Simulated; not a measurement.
# MgH₂O₂ and SrH₂O₂: how the bands change down the column

MgH₂O₂ and SrH₂O₂ in single layers of one structure, both calculated with the PBE functional. They differ in one element alone, Mg and Sr, which stand in one column of the periodic table. Each panel has its zero at its own valence-band top.

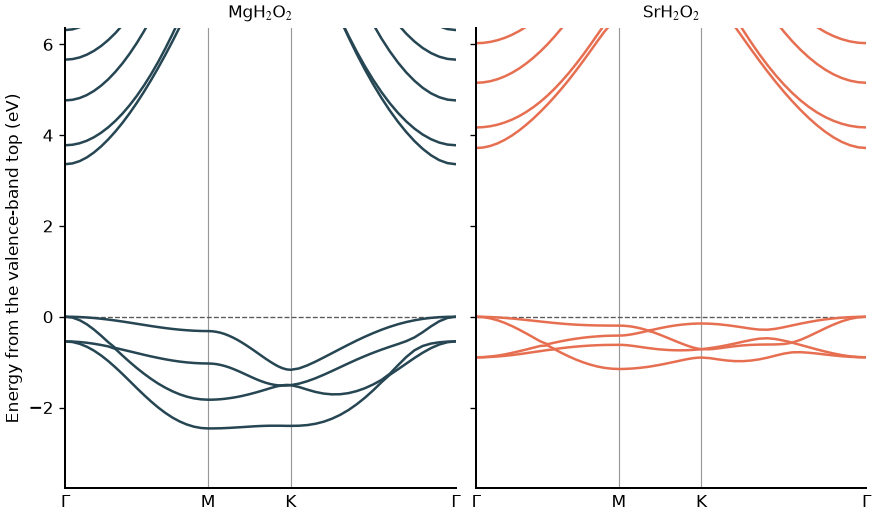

| compound | a (Å) | gap on the path (eV) | kind | valence top | conduction bottom |
| --- | --- | --- | --- | --- | --- |
| MgH₂O₂ | 3.19 | 3.36 | direct | Γ | Γ |
| SrH₂O₂ | 3.91 | 3.72 | direct | Γ | Γ |

From MgH₂O₂ to SrH₂O₂ the gap rises, from 3.36 to 3.72 eV. Both gaps are direct on this path.

Wall times of the underlying runs (SCF and bands, PBE, 5 atoms, cutoff 420 eV), on shared hosts:

| formula | k-mesh | hardware | wall time |
| --- | --- | --- | --- |
| MgH2O2 | 10×10×1 | 4 threads of AMD EPYC 9R45 (Zen 5) | 0.7 s |
| SrH2O2 | 8×8×1 | 4 threads of Intel Xeon Platinum 8488C (Sapphire Rapids) | 1.8 s |
